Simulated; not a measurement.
## Run report: Ti₃₆O₁₈F (charge −1), single-point calculation (part 1 of 2)

Ti₃₆O₁₈F (defect cell, 55 atoms in the cell, total charge −1), computed with DFT PBE, scalar-relativistic, plane waves, PAW, spin-polarised.

The structure derives from an entry of the Crystallography Open Database.

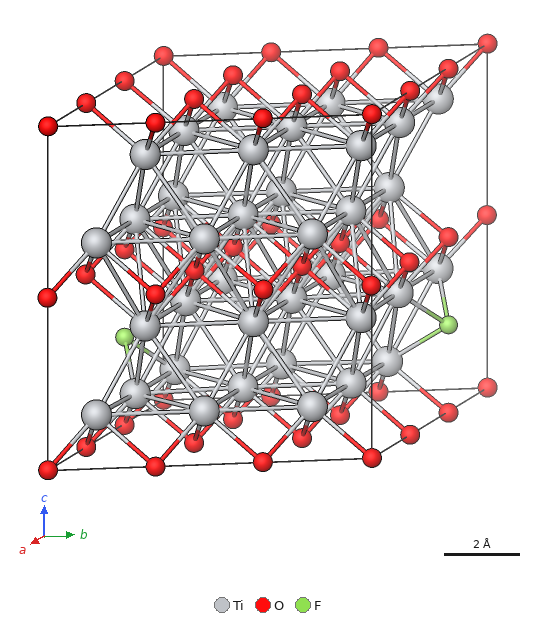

*The structure as given in the input (ball-and-stick view of the cell of the calculation, seen slightly off an axis). An atom can appear more than once, as a periodic image.*

Results in brief

```csv
quantity,value
outcome,converged
electrons treated,548
free energy,−101044.4919 eV
Fermi energy,16.366 eV
gap on the k-point mesh,none (metallic)
net moment of the cell,0.00 μB
integrated absolute moment,0.00 μB
largest force (length of the vector),0.047 eV/Å
hardware,"8 threads of Arm Neoverse V2, 24 GiB of memory available, shared host"
wall time,4.5 min (CPU time 35 min)
peak memory,7.5 GiB
```

The program warns: some starting moments were not kept. The cell is charged and computed with a neutralising background, so its energy and pressure depend on the cell and aren't those of a real crystal. The k-point mesh is coarse for a cell of this size, so the results may not be converged.

Input
```yaml
crystal:
  lattice:
    - [8.7582, 0.0, 0.0]
    - [-4.3791, 7.584824, 0.0]
    - [0.0, 0.0, 9.426]
  atoms:
    - { symbol: Ti, position: [0.2189996658, 0.114445718, 0.1303349513] }
    - { symbol: Ti, position: [0.222235508, 0.1112290331, 0.6360822967] }
    - { symbol: Ti, position: [0.2218307567, 0.4438825651, 0.1352900029] }
    - { symbol: Ti, position: [0.2221981284, 0.444051856, 0.6355371041] }
    - { symbol: Ti, position: [0.219008942, 0.7704803738, 0.1303377995] }
    - { symbol: Ti, position: [0.2222367722, 0.7769327672, 0.6360986818] }
    - { symbol: Ti, position: [0.5629871291, 0.114472539, 0.1303363726] }
    - { symbol: Ti, position: [0.5565374278, 0.1112389324, 0.6360820378] }
    - { symbol: Ti, position: [0.5557268894, 0.4439224424, 0.1360295021] }
    - { symbol: Ti, position: [0.5561890669, 0.4448297685, 0.637320367] }
    - { symbol: Ti, position: [0.5557372505, 0.7777408322, 0.1360224283] }
    - { symbol: Ti, position: [0.5561830707, 0.7772736669, 0.6373383889] }
    - { symbol: Ti, position: [0.8895686218, 0.1116166112, 0.1353046283] }
    - { symbol: Ti, position: [0.8893958336, 0.1112798918, 0.6355520727] }
    - { symbol: Ti, position: [0.889578051, 0.4438926775, 0.1353081889] }
    - { symbol: Ti, position: [0.8894113074, 0.4440523183, 0.6355509726] }
    - { symbol: Ti, position: [0.8895494175, 0.7777241326, 0.1360273569] }
    - { symbol: Ti, position: [0.8886419049, 0.7772900933, 0.6373305984] }
    - { symbol: Ti, position: [0.1116101106, 0.2218774436, 0.3672712626] }
    - { symbol: Ti, position: [0.1111355969, 0.2223031427, 0.8660285366] }
    - { symbol: Ti, position: [0.1116020906, 0.5556736891, 0.3672681798] }
    - { symbol: Ti, position: [0.1111444764, 0.5547604598, 0.8660170774] }
    - { symbol: Ti, position: [0.1043341554, 0.8851488602, 0.3730531618], spin: 0.2 }
    - { symbol: Ti, position: [0.1108268304, 0.8883818962, 0.8672551552] }
    - { symbol: Ti, position: [0.4483379881, 0.229117241, 0.3730457732], spin: 0.2 }
    - { symbol: Ti, position: [0.445077533, 0.2226340318, 0.8672563522] }
    - { symbol: Ti, position: [0.4454867793, 0.5557118837, 0.367972234] }
    - { symbol: Ti, position: [0.4451295164, 0.5555200194, 0.867792884] }
    - { symbol: Ti, position: [0.4483410291, 0.8851527605, 0.3730401089], spin: 0.2 }
    - { symbol: Ti, position: [0.4450671809, 0.8883730619, 0.8672457787] }
    - { symbol: Ti, position: [0.7778142882, 0.2218645164, 0.3672775242] }
    - { symbol: Ti, position: [0.7786697367, 0.2223028076, 0.8660268713] }
    - { symbol: Ti, position: [0.7777773991, 0.5557173372, 0.3679811294] }
    - { symbol: Ti, position: [0.7779514798, 0.5555410583, 0.8677748897] }
    - { symbol: Ti, position: [0.7777700551, 0.8879966669, 0.3679715] }
    - { symbol: Ti, position: [0.7779367608, 0.8883317769, 0.8677761762] }
    - { symbol: O, position: [-0.0005238424, 0.0011180132, 0.0009991081] }
    - { symbol: O, position: [-0.001881112, -0.0015191035, 0.5023377842] }
    - { symbol: O, position: [0.0003134082, 0.3331270767, -0.000110713] }
    - { symbol: O, position: [0.0003511998, 0.3331378461, 0.5006925717] }
    - { symbol: O, position: [-0.0005256003, 0.6642854549, 0.0009917336] }
    - { symbol: O, position: [-0.0018783195, 0.6655803922, 0.5023423885] }
    - { symbol: O, position: [0.3336646602, -0.000203578, -0.0035579082] }
    - { symbol: O, position: [0.333650253, -0.0002246597, 0.5069498554], spin: 0.2 }
    - { symbol: O, position: [0.3323241414, 0.333975012, 0.000992318] }
    - { symbol: O, position: [0.3350015145, 0.3353495306, 0.5023242377] }
    - { symbol: O, position: [0.3323167564, 0.6642858493, 0.0009888466] }
    - { symbol: O, position: [0.3350120817, 0.6656043748, 0.5023283507] }
    - { symbol: O, position: [0.6691795232, 0.0011305763, 0.0009845114] }
    - { symbol: O, position: [0.6678868935, -0.0015351482, 0.5023370895] }
    - { symbol: O, position: [0.669184524, 0.3339884807, 0.0009842375] }
    - { symbol: O, position: [0.6678895958, 0.3353481435, 0.5023361349] }
    - { symbol: O, position: [0.6670153213, 0.6664667292, 0.0026157746] }
    - { symbol: O, position: [0.6669981792, 0.6664695243, 0.5034122493] }
    - { symbol: F, position: [0.3336478493, -0.0002114697, 0.2517498301], spin: 0.2 }
magnetization:
  spin_polarized: true
total_charge: -1
basis:
  ecutwfc: 420
  fft_grid_basis: typed
kpoints:
  mp_grid: { grid: [3, 3, 1] }
hamiltonian:
  xc: pbe
  pseudopotentials: { kind: paw }
scf:
  occupations: { method: gaussian, width: 0.05 }
output:
  forces: true
  stress: false
  eigenvalues: true
  bader: true
  write_density: true
  volumetric_format: npy
  populations: true
```

Run as:
```bash
dft run input.yaml --threads 8 --pin off --max-ram 16384MiB --backend cpu --events-out ev --progress --plain --runs-dir out
```

Log
```
Engine: dft, aarch64-unknown-linux-gnu
Pseudopotentials: kind: paw
Pseudopotential: Ti, paw, valence charge 12, recommended cutoff 420 eV (normal), Ti.paw
Pseudopotential: O, paw, valence charge 6, recommended cutoff 420 eV (normal), O.paw
Pseudopotential: F, paw, valence charge 7, recommended cutoff 420 eV (normal), F.paw
Functional definition: PBE
  parameter kappa = 0.804
  parameter beta = 0.06672455060314922
  exchange = pbe_x(kappa = kappa, mu = beta*pi^2/3)
  correlation = pbe_c(beta = beta)
Crystal: 55 atoms, lattice volume = 626.164 Å³
Basis set: ecut = 420 eV, 12253 PW (Γ), exchange–correlation on 120×120×128 points (8 copies of the dense FFT grid, shifted against one another)
Bands: 330, of which v1, the nominal top of the filled ones, is band 274 counted from 1 (273 counted from 0)
Symmetry: 1 space group operations
Space group: P1 (ITA 1), of the structure as read, at distance tolerance 8.6e-5 Å
Magnetic group: BNS 1.1 (UNI 1), of the structure as read, at distance tolerance 8.6e-5 Å
k-points: 5 of 9 (time reversal used)
Non-local potential: Ti, projectors of the file, l = 0: 3, l = 1: 2, l = 2: 3, l = 3: 1
Non-local potential: O, projectors of the file, l = 0: 2, l = 1: 2, l = 2: 1
Non-local potential: F, projectors of the file, l = 0: 2, l = 1: 2, l = 2: 1
PAW form: soft (Blöchl's): semilocal exchange-correlation on the pseudo side does not see the compensation charge
PAW one-centre angular grid: Ti, 590 points (default); XC on 64 Gauss nodes
PAW one-centre angular grid: O, 110 points (default); XC on 64 Gauss nodes
PAW one-centre angular grid: F, 110 points (default); XC on 64 Gauss nodes
Initial density: superposition of atomic densities (chi_scale 0.1, normalization cell, long waves kept (reshape's long-wave potential 0.70 eV rms))
Starting moments: Σ|m| = 1 μB on 5 of 55 sites
Initial wavefunctions: pseudopotential atomic-orbital guess
Functional: x = pbe(κ = 0.804, μ = 0.2195149727645171), c = pbe(β = 0.06672455060314922)
SCF iter   1: F=—  HF=-101129.448613 eV  |F-HF|=—  |Δ(HF+E_count)|=         —  Δρ=1.18e-1 (↑1.18e-1 ↓1.14e-1)  dr2=9.82e2  dr2_m=8.41e-2  M=0.153 μB ∫|m|=0.364 μB  β_m=0.30  ethr=3.10e-3  ⟨swp⟩=5.0  Hψ=12871  notcnv=0
Mixer restart at iter 1: flushing history
preconditioner: auto → Kerker (q_TF=auto, 2.668 Å⁻¹)  [metal: Δε(μ)=0.037 eV  Ē_g=6.676 eV  σ=0.050 eV  W_gap=0.40  n_scr=212 (ndim 8)  ℏωp=23.9 eV  f_vac=0.000  D(μ)=40.88/eV (n_scr^D=418)]
spin=Collinear: Kerker preconditioning applied to the charge; magnetization (m = ρ↑ − ρ↓) channel mixes plain (no charge-response kernel on spin).
SCF iter   2: F=—  HF=-101080.153086 eV  |F-HF|=—  |Δ(HF+E_count)|=    4.93e1  Δρ=4.05e-2 (↑4.05e-2 ↓3.79e-2)  dr2=2.15e2  dr2_m=5.68e-2  M=0.068 μB ∫|m|=0.214 μB  β_m=0.36  ethr=3.10e-3  ⟨swp⟩=4.4  Hψ=7575  notcnv=0  defer=432
SCF iter   3: F=—  HF=-101058.381096 eV  |F-HF|=—  |Δ(HF+E_count)|=    2.18e1  Δρ=2.57e-2 (↑2.57e-2 ↓2.56e-2)  dr2=8.39e1  dr2_m=2.44e-2  M=0.006 μB ∫|m|=0.127 μB  β_m=0.51  ethr=3.10e-3  ⟨swp⟩=4.2  Hψ=5475  notcnv=0  defer=444
SCF iter   4: F=—  HF=-101047.743335 eV  |F-HF|=—  |Δ(HF+E_count)|=    1.06e1  Δρ=1.83e-2 (↑1.82e-2 ↓1.83e-2)  dr2=2.38e1  dr2_m=4.64e-4  M=-0.008 μB ∫|m|=0.047 μB  β_m=0.49  ethr=3.10e-3  ⟨swp⟩=4.6  Hψ=6469  notcnv=0  defer=462
SCF iter   5: F=—  HF=-101044.738685 eV  |F-HF|=—  |Δ(HF+E_count)|=    3.00e0  Δρ=9.29e-3 (↑9.29e-3 ↓9.17e-3)  dr2=3.54e0  dr2_m=1.37e-3  M=-0.020 μB ∫|m|=0.044 μB  β_m=0.51  ethr=3.10e-3  ⟨swp⟩=5.6  Hψ=5984  notcnv=0  defer=452
SCF iter   6: F=—  HF=-101044.582993 eV  |F-HF|=—  |Δ(HF+E_count)|=   1.56e-1  Δρ=4.91e-3 (↑4.91e-3 ↓4.86e-3)  dr2=9.55e-1  dr2_m=5.58e-4  M=-0.013 μB ∫|m|=0.026 μB  β_m=0.51  ethr=6.47e-4  ⟨swp⟩=5.4  Hψ=5133  notcnv=0  defer=463
SCF iter   7: F=—  HF=-101044.472341 eV  |F-HF|=—  |Δ(HF+E_count)|=   1.11e-1  Δρ=2.33e-3 (↑2.30e-3 ↓2.33e-3)  dr2=1.95e-1  dr2_m=1.55e-4  M=-0.006 μB ∫|m|=0.012 μB  β_m=0.59  ethr=1.74e-4  ⟨swp⟩=3.7  Hψ=4086  notcnv=0  defer=462
SCF iter   8: F=—  HF=-101044.488300 eV  |F-HF|=—  |Δ(HF+E_count)|=   1.60e-2  Δρ=1.29e-3 (↑1.25e-3 ↓1.29e-3)  dr2=7.71e-2  dr2_m=2.68e-5  M=-0.003 μB ∫|m|=0.007 μB  β_m=0.55  ethr=3.55e-5  ⟨swp⟩=3.4  Hψ=4971  notcnv=0  defer=462
SCF iter   9: F=—  HF=-101044.492085 eV  |F-HF|=—  |Δ(HF+E_count)|=   3.79e-3  Δρ=4.67e-4 (↑4.61e-4 ↓4.67e-4)  dr2=6.17e-3  dr2_m=2.01e-6  M=-0.002 μB ∫|m|=0.004 μB  β_m=0.63  ethr=1.41e-5  ⟨swp⟩=2.0  Hψ=4848  notcnv=0  defer=462
SCF iter  10: F=—  HF=-101044.492015 eV  |F-HF|=—  |Δ(HF+E_count)|=   7.07e-5  Δρ=3.22e-4 (↑3.21e-4 ↓3.22e-4)  dr2=4.17e-3  dr2_m=3.63e-7  M=-0.001 μB ∫|m|=0.002 μB  β_m=0.61  ethr=1.13e-6  ⟨swp⟩=2.0  Hψ=4622  notcnv=0  defer=462
SCF iter  11: F=—  HF=-101044.491795 eV  |F-HF|=—  |Δ(HF+E_count)|=   2.20e-4  Δρ=1.64e-4 (↑1.64e-4 ↓1.64e-4)  dr2=1.18e-3  dr2_m=9.41e-8  M=-0.001 μB ∫|m|=0.001 μB  β_m=0.59  ethr=7.61e-7  ⟨swp⟩=2.5  Hψ=4963  notcnv=0  defer=463
SCF iter  12: F=—  HF=-101044.491652 eV  |F-HF|=—  |Δ(HF+E_count)|=   1.42e-4  Δρ=7.09e-5 (↑6.89e-5 ↓7.09e-5)  dr2=1.77e-4  dr2_m=2.18e-8  M=-0.000 μB ∫|m|=0.001 μB  β_m=0.64  ethr=2.16e-7  ⟨swp⟩=2.6  Hψ=4254  notcnv=0  defer=463
SCF iter  13: F=—  HF=-101044.491732 eV  |F-HF|=—  |Δ(HF+E_count)|=   7.95e-5  Δρ=3.73e-5 (↑3.72e-5 ↓3.73e-5)  dr2=8.20e-5  dr2_m=1.97e-9  M=-0.000 μB ∫|m|=0.000 μB  β_m=0.68  ethr=3.23e-8  ⟨swp⟩=2.1  Hψ=4492  notcnv=0  defer=462
SCF iter  14: F=—  HF=-101044.491916 eV  |F-HF|=—  |Δ(HF+E_count)|=   1.84e-4  Δρ=3.71e-5 (↑3.67e-5 ↓3.71e-5)  dr2=6.99e-5  dr2_m=1.96e-9  M=-0.000 μB ∫|m|=0.000 μB  β_m=0.55  ethr=1.50e-8  ⟨swp⟩=2.4  Hψ=4422  notcnv=0  defer=462
SCF iter  15: F=—  HF=-101044.491911 eV  |F-HF|=—  |Δ(HF+E_count)|=   5.02e-6  Δρ=1.30e-5 (↑1.30e-5 ↓1.30e-5)  dr2=8.58e-6  dr2_m=1.01e-9  M=-0.000 μB ∫|m|=0.000 μB  β_m=0.56  ethr=1.28e-8  ⟨swp⟩=2.0  Hψ=3830  notcnv=0  defer=462
SCF iter  16: F=—  HF=-101044.491910 eV  |F-HF|=—  |Δ(HF+E_count)|=   5.48e-8  Δρ=8.22e-6 (↑7.99e-6 ↓8.22e-6)  dr2=2.94e-6  dr2_m=4.41e-10  M=-0.000 μB ∫|m|=0.000 μB  β_m=0.60  ethr=1.57e-9  ⟨swp⟩=2.0  Hψ=3820  notcnv=0  defer=462
SCF iter  17: F=—  HF=-101044.491911 eV  |F-HF|=—  |Δ(HF+E_count)|=   6.92e-7  Δρ=3.06e-6 (↑3.04e-6 ↓3.06e-6)  dr2=5.00e-7  dr2_m=5.49e-11  M=-0.000 μB ∫|m|=0.000 μB  β_m=0.72  ethr=5.36e-10  ⟨swp⟩=2.0  Hψ=3834  notcnv=0  defer=462
SCF iter  18: F=—  HF=-101044.491911 eV  |F-HF|=—  |Δ(HF+E_count)|=   3.55e-8  Δρ=2.03e-6 (↑2.03e-6 ↓2.02e-6)  dr2=1.55e-7  dr2_m=7.47e-12  M=-0.000 μB ∫|m|=0.000 μB  β_m=0.68  ethr=9.12e-11  ⟨swp⟩=2.0  Hψ=4606  notcnv=0  defer=462
SCF iter  19: F=—  HF=-101044.491911 eV  |F-HF|=—  |Δ(HF+E_count)|=   2.31e-9  Δρ=1.59e-6 (↑1.59e-6 ↓1.59e-6)  dr2=1.35e-7  dr2_m=1.37e-12  M=-0.000 μB ∫|m|=0.000 μB  β_m=0.58  ethr=2.83e-11  ⟨swp⟩=2.0  Hψ=4426  notcnv=0  defer=462
SCF iter  20: F=-101044.491911 eV  HF=-101044.491911 eV  |F-HF|=2.06e-8  |Δ(HF+E_count)|=   9.75e-9  Δρ=6.34e-7 (↑6.32e-7 ↓6.34e-7)  dr2=2.40e-8  dr2_m=5.95e-13  M=-0.000 μB ∫|m|=0.000 μB  ethr=1.82e-11  ⟨swp⟩=16.5  Hψ=17628  notcnv=0
SCF 1 converged in 20 iterations: F = -101044.491911 eV  dr2 = 2.40e-8
  greatest PAW one-centre occupation: 0.999 electrons in one spin orbital (limit 2), on the Ti atom at site 13 (counted from 0), in its partial waves of l = 0
```

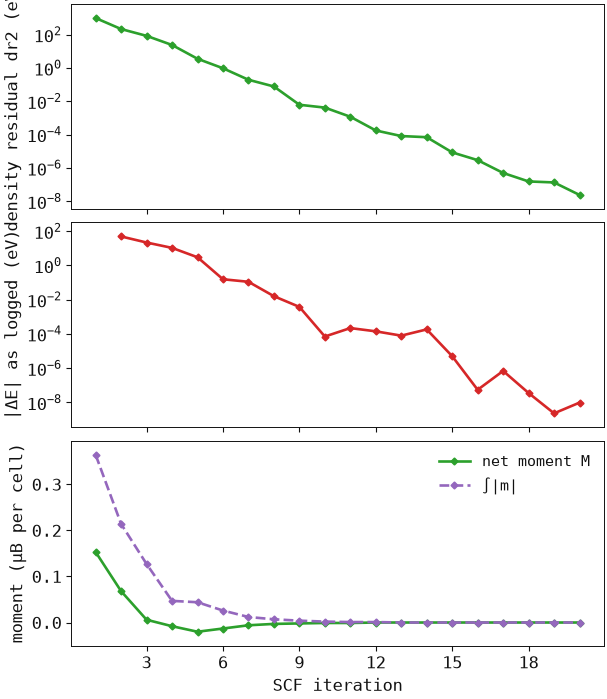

*Convergence of the self-consistent field: density residual dr2, size of the energy change and magnetic moment against the SCF iteration.*

The residual falls at every step. The net moment goes from 0.2 to 0.0 μB per cell, and ∫|m| falls to zero.

```
WARN: the starting moments were not kept: the SCF closed with an absolute magnetisation of 5.8e-6 μB, where they sum to 1 μB in size (5 sites). That is at most 0.1 of that sum. Measured as dr2_m measures the in/out step, that magnetisation stands 5.0e-13 eV from none, at or under the dr2_threshold of 1.0e-7 eV: it is no larger than a step whose dr2_m would equal this threshold. The system may hold no moment; this SCF shows only that its start led to no more than that. To try another start: raise the starting moments (crystal.atoms[].spin, magnetization.per_species, magnetization.initial_magnetization, or on a non-collinear deck that types none of these the spinor_matrix: blocks that start its atoms; where the total moment is fixed, keep their sum and leave initial_magnetization as it is; typed ones take the place of any that the run laid by itself, positive ones on a crystal's lanthanoids without a Hubbard term where scf.initial_density.shell_occupations: [] is typed) or, if the notice of its spin-set hold's release reads "site moments contracting" or "site moments show no strong build", lengthen the hold (scf.mixing.spin_hold: { on: { confirm: 4 } }). Each may lead to a state that holds a moment. A second SCF, from the converged charge density, with the starting moments and any scf.initial_density.shell_occupations laid on it anew, would have followed, and was not run: the deck does not ask for one (magnetization.retry_lost_moments is false, the default). To let it run, set magnetization.retry_lost_moments: true and run the deck again, where that key's refused combinations let it; where memory then withholds it, that run's warning says so.
SCF converged after 20 iterations
Magnetization: -0.0000 μB (274.0000 up, 274.0000 down)
Absolute magnetization: 0.0000 μB (∫|ρ↑−ρ↓|, with the PAW one-centre terms)
Spin contamination: 0.0000 ħ² per cell (⟨S²⟩ above its minimum at these occupations)
Per-site moments (μB) at R_I (Å): [(-1.4696985470276198e-7, 0.8513514399242161), (5.889248504941673e-8, 0.8592578091103042), (-1.6705297111059435e-7, 0.8649794031881851), (-7.417840355356596e-9, 0.8652368782578868), (-2.2809794227889093e-7, 0.8513276105418727), (9.893246716095678e-9, 0.8592293864782296), (-6.20756014654876e-8, 0.8513694848810927), (3.4099199595028966e-8, 0.8593047951385554), (3.86672681482526e-9, 0.8682765451934862), (-2.50345135297084e-8, 0.8671615753769981), (-2.263649449970059e-8, 0.8682798830137686), (-4.932250740453232e-8, 0.8671523339511454), (-1.364039056875408e-7, 0.8650025257130222), (-2.847133632835234e-9, 0.8652502081208878), (-1.4119760256711037e-7, 0.8650031600544608), (9.534598768442918e-9, 0.8652817545347982), (-2.147919954821627e-8, 0.8682459756780563), (-2.9155966133703058e-8, 0.8671953766827255), (9.945648231760206e-8, 0.8682314828858192), (-1.0201574233172299e-7, 0.867066919187239), (1.121057169112318e-7, 0.8682801346075874), (-6.230007006003528e-8, 0.8670618068170118), (1.1498106840946324e-7, 0.8512934730182933), (4.3920032171523195e-8, 0.8593039377820598), (1.572085777515581e-7, 0.8513167813059612), (3.9652778070363715e-8, 0.859300676070149), (-1.9849443618309077e-7, 0.8650107642227145), (-7.696711772686463e-8, 0.865303570894435), (1.778753924821367e-7, 0.8513043333764357), (5.4133183260938076e-8, 0.8592949187605683), (7.675029038360633e-8, 0.8682610886250863), (-9.561870573442187e-8, 0.8670646723773616), (-1.8597048220981019e-7, 0.8649874393746118), (-7.482665129288249e-8, 0.8652882349615836), (-1.6087117410853606e-7, 0.8650105933974991), (-6.791814064507252e-8, 0.8653436822675298), (7.591520906871625e-9, 0.8513514399242161), (-1.1874550982126377e-8, 0.8512934730182933), (1.1180433141153593e-8, 0.8670618068170118), (-1.5528807396954676e-9, 0.8682314828858192), (4.354850943342704e-9, 0.8514031199297897), (-1.0436952756361916e-8, 0.8513582231433189), (-1.660371461266866e-8, 0.8592949187605683), (2.941354960595171e-8, 0.8592293864782296), (7.031553969450459e-9, 0.8513813213514217), (-1.5389279085803054e-8, 0.8513331689094178), (7.967822228045936e-9, 0.8513276105418727), (-1.0150117335593465e-8, 0.8513043333764357), (9.091289364363431e-10, 0.8514160964482825), (-1.3307569353364264e-8, 0.8513171687195167), (4.888814661116786e-9, 0.8513694848810927), (-1.278823363599057e-8, 0.8513167813059612), (1.4100970775342731e-8, 0.8682459756780563), (1.2824840959656025e-8, 0.8671523339511454), (-1.1026040747432734e-8, 0.858609979322932)]
Free energy (F): -101044.491911 eV
Harris-Foulkes:  -101044.491911 eV  (|F-HF|=2.06e-8)
Internal energy: -101044.457046 eV  (E = F + TS)
E sigma→0 (E₀):  -101044.474479 eV
Entropy (-TS):   -0.034865 eV (-0.634 meV/atom)
Fermi energy:    16.365707 eV
--- Per-component energies (eV) ---
  E_band       = -4170.225076
  E_kinetic    = 13337.616229
  E_local      = -30874.534102  (includes V_loc(G=0)·N_el)
  E_nonlocal   = 1222.671377
  E_hartree    = 12651.183782
  E_xc         = -4984.772504
  E_vxc        = -6281.547493  (∫ρ·V_xc dr)
  E_paw        = -40774.432771  (= ΣΔE_a)
  E_vpaw       = -6876.845365  (= ΣTr[D̂ρ^β])
  E_aug_tail   = 0.049613  (compensation charges beyond the density's cutoff)
  E_ewald      = -51622.238670
  E_smearing   = -0.034865  (= −TS)
  E_closure    = -0.000000  (closes the sum)
  E_deformation_potential = -25.504586  (in the stress; not in F)
  Σ components = -101044.491911   (vs F -101044.491911, Δ=0.00e0)
```
